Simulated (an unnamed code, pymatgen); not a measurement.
# Which functional gets the lattice constants of BiTe right?

BiTe in the trigonal space group P3̄m1, with a = 4.423 Å and c = 24.002 Å, as measured (doi:10.1107/S0567740879002788). The cell and the atoms were relaxed at zero pressure with three functionals in the unnamed code.

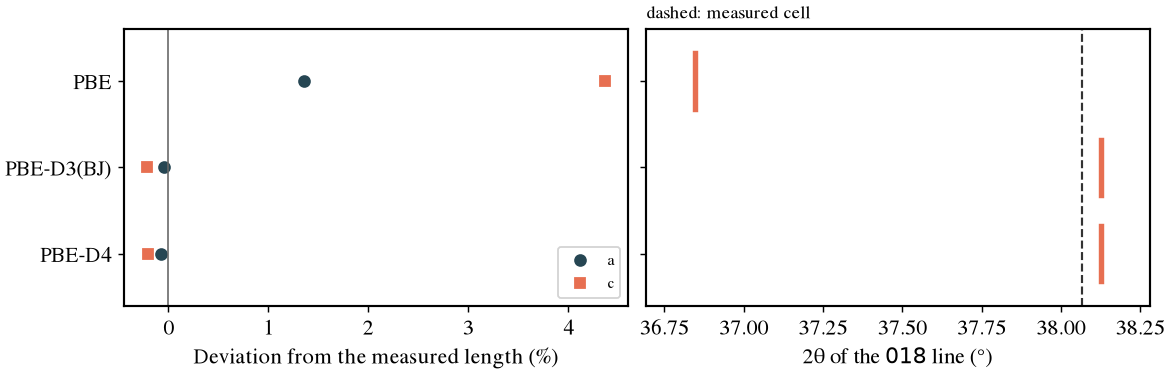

PBE-D4 and PBE-D3(BJ) come closest to the measured volume (−0.4 % and −0.3 %); PBE-D4 gives the smallest cell (−0.4 %) and PBE the largest (+7.2 %). The dispersion correction in PBE-D4 makes the cell's volume 7.1 % smaller than with PBE alone, most of all along c. In a powder pattern that matters: with Cu Kα₁ radiation (1.5406 Å) the (018) line stands at 38.07° for the measured cell and between 36.85° and 38.13° for the computed ones. The computed cells leave out thermal expansion and zero-point motion, which usually make a real cell slightly larger; the temperature of the measurement isn't recorded.

```
functional  a (Å)   c (Å)  volume (%)
  measured  4.423  24.002            
    PBE-D4  4.420  23.953        −0.4
PBE-D3(BJ)  4.421  23.950        −0.3
       PBE  4.483  25.051        +7.2
```

What the underlying runs cost (BiTe), all on 4 threads of Intel Xeon Platinum 8375C at 2.90GHz (Ice Lake), shared host:

| program | run | level | atoms | k-mesh | cutoff | wall time |
| --- | --- | --- | --- | --- | --- | --- |
| pymatgen | X-ray powder pattern | – | – | – | – | 3.2 s |
| unnamed code | cell relaxation | PBE | 12 | 9×9×2 | 420 eV | 2.4 min |
| unnamed code | cell relaxation | PBE-D3(BJ) | 12 | 9×9×2 | 420 eV | 93 s |
| unnamed code | cell relaxation | PBE-D4 | 12 | 9×9×2 | 420 eV | 95 s |
